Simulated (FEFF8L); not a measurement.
# EXAFS of VAu₄ at the Au L₃ edge

VAu₄ in the tetragonal space group I4/m; a = 6.491 Å and c = 4.030 Å. The EXAFS of the Au atoms was computed with FEFF from the structure: scattering paths within 5.9 Å, amplitude factor 1. Left: the oscillations, weighted by k². Right: the size of their Fourier transform over k from 3 to 14.5 1/Å. Ticks at the foot mark the neighbours' distances.

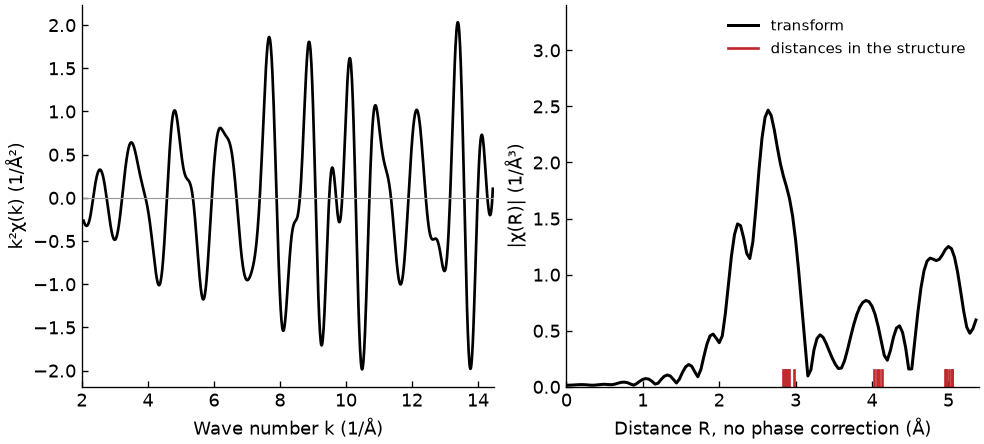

The nearest neighbours are nine Au at 2.83 to 2.98 Å, three V at 2.86 to 2.90 Å, five Au at 4.03 to 4.10 Å and one V at 4.14 Å. The transform's peaks needn't stand at these distances: no phase correction is made, shells interfere, scattering over several neighbours adds peaks of its own, and a heavy neighbour alone can give two peaks. The highest peak lies at 2.64 Å. The damping is that of 77 K in a Debye model with an assumed Debye temperature of 220 K. One Debye temperature serves for all pairs, so stiff bonds are damped too much and soft ones too little. The cell is a computed one, so distances may differ a little from measured ones.

Cost of the run (FEFF8L, EXAFS paths, VAu4, core hole full): 28 s of wall time on 1 thread of Arm Neoverse N1, shared host.
